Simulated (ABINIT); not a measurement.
## Phonon calculation, with input and output: Sn

The run: phonon calculation of Sn (Fd-3m, 2 atoms in the cell). Method and program: Kohn-Sham DFT of a periodic cell, LDA-PZ, spin-orbit coupling, HGH LDA, no spin polarisation (ABINIT 10.8.3).

The structure derives from an entry of the Crystallography Open Database.

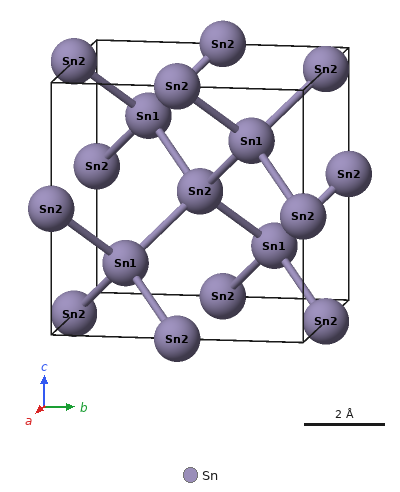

The structure as given in the input (ball-and-stick view of the cell 4 times as large as that of the calculation, set on its symmetry axes, seen slightly off an axis; atoms are numbered from 1 in the order of the input). An atom can appear more than once, as a periodic image. Near neighbours in the periodic cell (some may lie outside the picture): Sn has 4 Sn at 2.78 Å.

The input:
```
ndtset 2

pp_dirpath "./"
pseudos "Sn.hgh"

acell 3*1.0
rprim
     0.0000000000     6.0608420656     6.0608420656
     6.0608420656     0.0000000000     6.0608420656
     6.0608420656     6.0608420656     0.0000000000
ntypat 1
znucl 50
natom 2
typat 1 1
chkprim 0
chksymtnons 0
tolsym 1.0e-6
xred
            3/4            3/4            3/4
            1/2            1/2            1/2

ecut 15.0
ecutsm 0.5

ngkpt 8 8 8
nshiftk 1
shiftk 0.0 0.0 0.0

ixc 2

nband 20
occopt 6
tsmear 0.2 eV

nspinor 2
nspden 1
so_psp 1*1

nstep 80

prteig 0
prtebands 0
prtwf 0
prtden 0
prtpot 0

kptopt1 1
tolvrs1 1.0e-15
prtwf1 1
tolwfr1 1.0e-14
nbdbuf1 4
nline1 6

rfphon2 1
rfatpol2 1 2
rfdir2 1 1 1
getwfk2 1
kptopt2 2
nqpt2 1
qpt2 0.0 0.0 0.0
tolvrs2 1.0e-9
```

File mrgddb.in:
```
merged_DDB
Sn
2
runo_DS1_DDB
runo_DS2_DDB
```

File anaddb.abi:
```
ddb_filepath "merged_DDB"
output_file "anaddb.abo"
outdata_prefix "ana"
asr 1
chneut 0
dipdip 0
dieflag 0
enunit 0
eivec 1
nph1l 1
qph1l 0.0 0.0 0.0 1.0
```

Hardware: 1 thread of Intel Xeon @ 2.50GHz (Skylake/Cascade Lake), 32 GiB of memory available, shared host.

Launch command:
```bash
abinit run.abi > log 2>&1
mrgddb < mrgddb.in > mrgddb.log 2>&1
anaddb anaddb.abi > anaddb.log 2>&1
```

Output:
```
.Version 10.8.3 of ABINIT
 DATASET    1 : space group Fd -3 m (#227); Bravais cF (face-center cubic)
================================================================================
 Values of the parameters that define the memory need for DATASET  1.
     intxc =       0    ionmov =       0      iscf =       7    lmnmax =       9
     lnmax =       9     mgfft =      30  mpssoang =       5    mqgrid =    3001
     natom =       2  nloc_mem =       1    nspden =       1   nspinor =       2
    nsppol =       1      nsym =      48    n1xccc =       0    ntypat =       1
    occopt =       6   xclevel =       1
       mpw =        1254          nfft =       27000          nkpt =          29
================================================================================
================================================================================

 DATASET    2 : space group Fd -3 m (#227); Bravais cF (face-center cubic)
================================================================================
 Values of the parameters that define the memory need for DATASET  2 (RF).
     intxc =       0      iscf =       7    lmnmax =       9     lnmax =       9
     mgfft =      30  mpssoang =       5    mqgrid =    3001     natom =       2
  nloc_mem =       1    nspden =       1   nspinor =       2    nsppol =       1
      nsym =      48    n1xccc =       0    ntypat =       1    occopt =       6
   xclevel =       1
      nfft =       27000          nkpt =         260
================================================================================
================================================================================

--------------------------------------------------------------------------------
------------- Echo of variables that govern the present computation ------------
--------------------------------------------------------------------------------
 -outvars: echo values of preprocessed input variables --------
            acell      1.0000000000E+00  1.0000000000E+00  1.0000000000E+00 Bohr
              amu      1.18710000E+02
          chkprim           0
      chksymtnons           0
             ecut      1.50000000E+01 Hartree
           ecutsm      5.00000000E-01 Hartree
           getwfk1          0
           getwfk2          1
                       outvar_i_n : Printing only first  50 k-points.
              ixc           2
           jdtset        1    2
                       outvar_i_n : Printing only first  50 k-points.
           kptopt1          1
           kptopt2          2
         kptrlatt        8    0    0      0    8    0      0    0    8
          kptrlen      6.85706004E+01
            natom           2
            nband1         20
            nband2         20
           nbdbuf           4
           ndtset           2
            ngfft          30      30      30
             nkpt1         29
             nkpt2        260
            nline1          6
            nline2          4
             nqpt1          0
             nqpt2          1
          nspinor           2
            nstep          80
             nsym          48
           ntypat           1
                       prtocc : prtvol=0, do not print more k-points.
           occopt           6
        optdriver1          0
        optdriver2          1
           prtden           0
        prtebands           0
           prteig           0
            prtwf1          1
            prtwf2          0
           rfphon1          0
           rfphon2          1
            rprim      0.0000000000E+00  6.0608420656E+00  6.0608420656E+00
                       6.0608420656E+00  0.0000000000E+00  6.0608420656E+00
                       6.0608420656E+00  6.0608420656E+00  0.0000000000E+00
          spgroup         227
           tolsym      1.00000000E-06
           tolvrs1     1.00000000E-15
           tolvrs2     1.00000000E-09
           tolwfr1     1.00000000E-14
           tolwfr2     0.00000000E+00
           tsmear      7.34986444E-03 Hartree
            typat      1  1
                       outvars : Printing only first  50 k-points.
           xangst      4.8108892467E+00  4.8108892467E+00  4.8108892467E+00
                       3.2072594978E+00  3.2072594978E+00  3.2072594978E+00
            xcart      9.0912630984E+00  9.0912630984E+00  9.0912630984E+00
                       6.0608420656E+00  6.0608420656E+00  6.0608420656E+00
             xred      7.5000000000E-01  7.5000000000E-01  7.5000000000E-01
                       5.0000000000E-01  5.0000000000E-01  5.0000000000E-01
            znucl       50.00000

================================================================================

 chkinp: Checking input parameters for consistency, jdtset=   1.

 chkinp: Checking input parameters for consistency, jdtset=   2.

================================================================================
== DATASET  1 ==================================================================

--- !DatasetInfo
iteration_state: {dtset: 1, }
dimensions: {natom: 2, nkpt: 29, mband: 20, nsppol: 1, nspinor: 2, nspden: 1, mpw: 1254, }
cutoff_energies: {ecut:  15.0, pawecutdg:  -1.0, }
electrons: {nelect:   8.00000000E+00, charge:   0.00000000E+00, occopt:   6.00000000E+00, tsmear:   7.34986444E-03, }
meta: {optdriver: 0, ionmov: 0, optcell: 0, iscf: 7, paral_kgb: 0, }
...

 Exchange-correlation functional for the present dataset will be:
  LDA: Perdew-Zunger-Ceperley-Alder - ixc=2
  J.P.Perdew and A.Zunger, PRB 23, 5048 (1981)

 Real(R)+Recip(G) space primitive vectors, cartesian coordinates (Bohr,Bohr^-1):
 R(1)=  0.0000000  6.0608421  6.0608421  G(1)= -0.0824968  0.0824968  0.0824968
 R(2)=  6.0608421  0.0000000  6.0608421  G(2)=  0.0824968 -0.0824968  0.0824968
 R(3)=  6.0608421  6.0608421  0.0000000  G(3)=  0.0824968  0.0824968 -0.0824968
 Unit cell volume ucvol=  4.4527560E+02 bohr^3
 Angles (23,13,12)=  6.00000000E+01  6.00000000E+01  6.00000000E+01 degrees

 getcut: wavevector=  0.0000  0.0000  0.0000  ngfft=  30  30  30
         ecut(hartree)=     15.000   => boxcut(ratio)=   2.00976

--- Pseudopotential description ------------------------------------------------
- pspini: atom type   1  psp file is ./Sn.hgh
  50.00000   4.00000     10605                znucl, zion, pspdat
    3    1    2    0      2001   0.00000      pspcod,pspxc,lmax,lloc,mmax,r2well

 pspatm : COMMENT -
  the projectors are not normalized,
  so that the KB energies are not consistent with
  definition in PRB44, 8503 (1991).
  However, this does not influence the results obtained hereafter.

   4.04489137E+02                                ecore*ucvol(ha*bohr**3)
--------------------------------------------------------------------------------

================================================================================

--- !BeginCycle
iteration_state: {dtset: 1, }
solver: {iscf: 7, nstep: 80, nline: 6, wfoptalg: 0, }
tolerances: {tolwfr: 1.00E-14, tolvrs: 1.00E-15, }
...

     iter   Etot(hartree)      deltaE(h)  residm     vres2
 ETOT  1  -7.1404023452461    -7.140E+00 4.503E-03 9.060E+00
 ETOT  2  -7.1464356218618    -6.033E-03 2.463E-07 9.669E-01
 ETOT  3  -7.1465994006971    -1.638E-04 5.028E-06 6.429E-02
 ETOT  4  -7.1466107828117    -1.138E-05 8.731E-07 3.904E-04
 ETOT  5  -7.1466108320914    -4.928E-08 6.091E-09 1.896E-06
 ETOT  6  -7.1466108324390    -3.475E-10 9.067E-12 1.882E-08
 ETOT  7  -7.1466108324429    -3.979E-12 1.143E-13 1.569E-10
 ETOT  8  -7.1466108324430    -3.553E-14 9.640E-15 2.289E-12
 ETOT  9  -7.1466108324430    -4.441E-14 9.962E-15 1.476E-13
 ETOT 10  -7.1466108324429     9.059E-14 9.730E-15 1.858E-14
 ETOT 11  -7.1466108324430    -4.707E-14 9.727E-15 9.626E-17

 At SCF step   11  max residual=  9.73E-15 < tolwfr=  1.00E-14 AND vres2   =  9.63E-17 < tolvrs=  1.00E-15 =>converged.

 Cartesian components of stress tensor (hartree/bohr^3)
  sigma(1 1)=  5.35812141E-06  sigma(3 2)=  0.00000000E+00
  sigma(2 2)=  5.35812141E-06  sigma(3 1)=  0.00000000E+00
  sigma(3 3)=  5.35812141E-06  sigma(2 1)=  0.00000000E+00

--- !ResultsGS
iteration_state: {dtset: 1, }
comment   : Summary of ground state results
lattice_vectors:
- [  0.0000000,   6.0608421,   6.0608421, ]
- [  6.0608421,   0.0000000,   6.0608421, ]
- [  6.0608421,   6.0608421,   0.0000000, ]
lattice_lengths: [   8.57133,    8.57133,    8.57133, ]
lattice_angles: [ 60.000,  60.000,  60.000, ] # degrees, (23, 13, 12)
lattice_volume:   4.4527560E+02
convergence: {deltae: -4.707E-14, res2:  9.626E-17, residm:  9.727E-15, diffor: null, }
etotal    :  -7.14661083E+00
entropy   :   0.00000000E+00
fermie    :   4.41828108E-02
cartesian_stress_tensor: # hartree/bohr^3
- [  5.35812141E-06,   0.00000000E+00,   0.00000000E+00, ]
- [  0.00000000E+00,   5.35812141E-06,   0.00000000E+00, ]
- [  0.00000000E+00,   0.00000000E+00,   5.35812141E-06, ]
pressure_GPa:  -1.5764E-01
xred      :
- [  7.5000E-01,   7.5000E-01,   7.5000E-01, Sn]
- [  5.0000E-01,   5.0000E-01,   5.0000E-01, Sn]
cartesian_forces: # hartree/bohr
- [ -0.00000000E+00,  -0.00000000E+00,  -0.00000000E+00, ]
- [ -0.00000000E+00,  -0.00000000E+00,  -0.00000000E+00, ]
force_length_stats: {min:   0.00000000E+00, max:   0.00000000E+00, mean:   0.00000000E+00, }
...

 Integrated electronic density in atomic spheres:
 ------------------------------------------------
 Atom  Sphere_radius  Integrated_density
    1        2.00000          1.03076497
    2        2.00000          1.10783291
================================================================================

 ----iterations are completed or convergence reached----

 Mean square residual over all n,k,spin=   41.996E-16; max=  97.271E-16
 reduced coordinates (array xred) for    2 atoms
       0.750000000000      0.750000000000      0.750000000000
       0.500000000000      0.500000000000      0.500000000000
 rms dE/dt=  0.0000E+00; max dE/dt=  0.0000E+00; dE/dt below (all hartree)
    1       0.000000000000      0.000000000000      0.000000000000
    2       0.000000000000      0.000000000000      0.000000000000

 cartesian coordinates (angstrom) at end:
    1      4.81088924673292     4.81088924673292     4.81088924673292
    2      3.20725949782194     3.20725949782194     3.20725949782194

 cartesian forces (hartree/bohr) at end:
    1     -0.00000000000000    -0.00000000000000    -0.00000000000000
    2     -0.00000000000000    -0.00000000000000    -0.00000000000000
 frms,max,avg= 0.0000000E+00 0.0000000E+00   0.000E+00  0.000E+00  0.000E+00 h/b

 cartesian forces (eV/Angstrom) at end:
    1     -0.00000000000000    -0.00000000000000    -0.00000000000000
    2     -0.00000000000000    -0.00000000000000    -0.00000000000000
 frms,max,avg= 0.0000000E+00 0.0000000E+00   0.000E+00  0.000E+00  0.000E+00 e/A
 length scales=  1.000000000000  1.000000000000  1.000000000000 bohr
              =  0.529177210544  0.529177210544  0.529177210544 angstroms
 Fermi (or HOMO) energy (hartree) =   0.04418   Average Vxc (hartree)=  -0.28554
 Eigenvalues (hartree) for nkpt=  29  k points:
 kpt#   1, nband= 20, wtk=  0.00195, kpt=  0.0000  0.0000  0.0000 (reduced coord)
  -0.35582   -0.35582    0.02648    0.02648    0.02700    0.02700    0.05291    0.05291
   0.05291    0.05291    0.11210    0.11210    0.13048    0.13048    0.13048    0.13048
   0.23077    0.23077    0.34043    0.34043
      occupation numbers for kpt#   1
   1.00000    1.00000    1.00173    1.00173    1.00232    1.00232   -0.03524   -0.03524
  -0.03524   -0.03524    0.00000    0.00000    0.00000    0.00000    0.00000    0.00000
   0.00000    0.00000    0.00000    0.00000
 prteigrs : prtvol=0 or 1, do not print more k-points.

--- !EnergyTerms
iteration_state     : {dtset: 1, }
comment             : Components of total free energy in Hartree
kinetic             :  2.40553235963926E+00
hartree             :  5.00097499769332E-01
xc                  : -2.08612805296380E+00
Ewald energy        : -7.11029653746115E+00
psp_core            :  9.08401757356879E-01
local_psp           : -1.97472226931269E+00
non_local_psp       :  2.10533600620216E-01
internal            : -7.14658164235195E+00
'-kT*entropy'       : -2.91900910274839E-05
total_energy        : -7.14661083244298E+00
total_energy_eV     : -1.94469187711318E+02
band_energy         : -1.07641322502856E+00
...

 Cartesian components of stress tensor (hartree/bohr^3)
  sigma(1 1)=  5.35812141E-06  sigma(3 2)=  0.00000000E+00
  sigma(2 2)=  5.35812141E-06  sigma(3 1)=  0.00000000E+00
  sigma(3 3)=  5.35812141E-06  sigma(2 1)=  0.00000000E+00

-Cartesian components of stress tensor (GPa)         [Pressure= -1.5764E-01 GPa]
- sigma(1 1)=  1.57641374E-01  sigma(3 2)=  0.00000000E+00
- sigma(2 2)=  1.57641374E-01  sigma(3 1)=  0.00000000E+00
- sigma(3 3)=  1.57641374E-01  sigma(2 1)=  0.00000000E+00

================================================================================
== DATASET  2 ==================================================================

--- !DatasetInfo
iteration_state: {dtset: 2, }
dimensions: {natom: 2, nkpt: 260, mband: 20, nsppol: 1, nspinor: 2, nspden: 1, mpw: 1254, }
cutoff_energies: {ecut:  15.0, pawecutdg:  -1.0, }
electrons: {nelect:   8.00000000E+00, charge:   0.00000000E+00, occopt:   6.00000000E+00, tsmear:   7.34986444E-03, }
meta: {optdriver: 1, rfphon: 1, }
...

 mkfilename : getwfk/=0, take file _WFK from output of DATASET   1.

 Exchange-correlation functional for the present dataset will be:
  LDA: Perdew-Zunger-Ceperley-Alder - ixc=2
  J.P.Perdew and A.Zunger, PRB 23, 5048 (1981)

 Real(R)+Recip(G) space primitive vectors, cartesian coordinates (Bohr,Bohr^-1):
 R(1)=  0.0000000  6.0608421  6.0608421  G(1)= -0.0824968  0.0824968  0.0824968
 R(2)=  6.0608421  0.0000000  6.0608421  G(2)=  0.0824968 -0.0824968  0.0824968
 R(3)=  6.0608421  6.0608421  0.0000000  G(3)=  0.0824968  0.0824968 -0.0824968
 Unit cell volume ucvol=  4.4527560E+02 bohr^3
 Angles (23,13,12)=  6.00000000E+01  6.00000000E+01  6.00000000E+01 degrees
 setup1 : take into account q-point for computing boxcut.

 getcut: wavevector=  0.0000  0.0000  0.0000  ngfft=  30  30  30
         ecut(hartree)=     15.000   => boxcut(ratio)=   2.00976
--------------------------------------------------------------------------------

 ==>  initialize data related to q vector <==

 The list of irreducible perturbations for this q vector is:
    1)    idir= 1    ipert=   1

================================================================================

 The perturbation idir=   2  ipert=   1 is
 symmetric of a previously calculated perturbation.
 So, its SCF calculation is not needed.

 The perturbation idir=   3  ipert=   1 is
 symmetric of a previously calculated perturbation.
 So, its SCF calculation is not needed.

 The perturbation idir=   1  ipert=   2 is
 symmetric of a previously calculated perturbation.
 So, its SCF calculation is not needed.

 The perturbation idir=   2  ipert=   2 is
 symmetric of a previously calculated perturbation.
 So, its SCF calculation is not needed.

 The perturbation idir=   3  ipert=   2 is
 symmetric of a previously calculated perturbation.
 So, its SCF calculation is not needed.

--------------------------------------------------------------------------------
 Perturbation wavevector (in red.coord.)   0.000000  0.000000  0.000000
 Perturbation : displacement of atom   1   along direction   1
 Found     2 symmetries that leave the perturbation invariant.
 symkpt : the number of k-points, thanks to the symmetries,
 is reduced to   150 .

--------------------------------------------------------------------------------

--------------------------------------------------------------------------------

 dfpt_looppert : total number of electrons, from k and k+q
  fully or partially occupied states are    8.000000E+00 and    8.000000E+00.
 Initialisation of the first-order wave-functions :
  ireadwf=   0

--- !BeginCycle
iteration_state: {dtset: 2, }
solver: {iscf: 7, nstep: 80, nline: 4, wfoptalg: 0, }
tolerances: {tolvrs: 1.00E-09, }
...

     iter   2DEtotal(Ha)        deltaE(Ha) residm    vres2
-ETOT  1   12.997909760579     -7.536E+01 7.384E-01 1.169E+04
 ETOT  2   6.1542828925822     -6.844E+00 4.227E-03 4.067E+02
 ETOT  3   5.9451492211851     -2.091E-01 3.439E-04 7.524E+00
 ETOT  4   5.9425321972289     -2.617E-03 9.191E-06 8.410E-02
 ETOT  5   5.9425079478612     -2.425E-05 1.640E-07 2.671E-03
 ETOT  6   5.9425071931304     -7.547E-07 5.278E-09 8.391E-05
 ETOT  7   5.9425071640820     -2.905E-08 1.663E-10 1.071E-06
 ETOT  8   5.9425071636950     -3.870E-10 1.019E-12 4.019E-09
 ETOT  9   5.9425071636933     -1.648E-12 8.436E-15 4.032E-11

 At SCF step    9       vres2   =  4.03E-11 < tolvrs=  1.00E-09 =>converged.
================================================================================

 ----iterations are completed or convergence reached----

 Mean square residual over all n,k,spin=   70.491E-17; max=  84.359E-16

 2DEtotal=    0.5942507164E+01 Ha. Also 2DEtotal=    0.161703857701E+03 eV
    (2DErelax=   -8.2416632884E+01 Ha. 2DEnonrelax=    8.8359140048E+01 Ha)
    (  non-var. 2DEtotal :    5.9425072251E+00 Ha)

================================================================================

 ---- first-order wavefunction calculations are completed ----

 ==> Compute Derivative Database <==

  Dynamical matrix, in cartesian coordinates,
   if specified in the inputs, asr has been imposed
     j1       j2             matrix element
  dir pert dir pert     real part    imaginary part

   1    1   1    1         0.0808850711         0.0000000000
   1    1   1    2        -0.0808850711        -0.0000000000

   2    1   2    1         0.0808850711         0.0000000000
   2    1   2    2        -0.0808850711        -0.0000000000

   3    1   3    1         0.0808850711        -0.0000000000
   3    1   3    2        -0.0808850711         0.0000000000

   1    2   1    1        -0.0808850711         0.0000000000
   1    2   1    2         0.0808850711        -0.0000000000

   2    2   2    1        -0.0808850711         0.0000000000
   2    2   2    2         0.0808850711        -0.0000000000

   3    2   3    1        -0.0808850711        -0.0000000000
   3    2   3    2         0.0808850711         0.0000000000

  Phonon wavevector (reduced coordinates) :  0.00000  0.00000  0.00000
 Phonon energies in Hartree :
   0.000000E+00  0.000000E+00  0.000000E+00  8.646204E-04  8.646204E-04
   8.646204E-04
 Phonon frequencies in cm-1    :
   0.000000E+00  0.000000E+00  0.000000E+00  1.897622E+02  1.897622E+02
   1.897622E+02

== END DATASET(S) ==============================================================
================================================================================

 -outvars: echo values of variables after computation  --------
            acell      1.0000000000E+00  1.0000000000E+00  1.0000000000E+00 Bohr
           etotal1    -7.1466108324E+00
           etotal2     5.9425071637E+00
            fcart1    -0.0000000000E+00 -0.0000000000E+00 -0.0000000000E+00
                      -0.0000000000E+00 -0.0000000000E+00 -0.0000000000E+00
            fcart2     0.0000000000E+00  0.0000000000E+00  0.0000000000E+00
                       0.0000000000E+00  0.0000000000E+00  0.0000000000E+00
            rprim      0.0000000000E+00  6.0608420656E+00  6.0608420656E+00
                       6.0608420656E+00  0.0000000000E+00  6.0608420656E+00
                       6.0608420656E+00  6.0608420656E+00  0.0000000000E+00
           strten1     5.3581214051E-06  5.3581214051E-06  5.3581214051E-06
                       0.0000000000E+00  0.0000000000E+00  0.0000000000E+00
           strten2     0.0000000000E+00  0.0000000000E+00  0.0000000000E+00
                       0.0000000000E+00  0.0000000000E+00  0.0000000000E+00
           xangst      4.8108892467E+00  4.8108892467E+00  4.8108892467E+00
                       3.2072594978E+00  3.2072594978E+00  3.2072594978E+00
             xred      7.5000000000E-01  7.5000000000E-01  7.5000000000E-01
                       5.0000000000E-01  5.0000000000E-01  5.0000000000E-01
 Calculation completed.
```

Results in brief:

- outcome: converged
- space group (tolerance 0.01 Å): Fd-3m (227)
- electrons treated: 8
- free energy: −194.4692 eV
- Fermi energy: 1.202 eV
- gap on the k-point mesh: none (metallic)
- pressure: −0.16 GPa
- largest force (length of the vector): under 0.001 eV/Å
- wall time: 4.9 min
- peak memory: 0.4 GiB
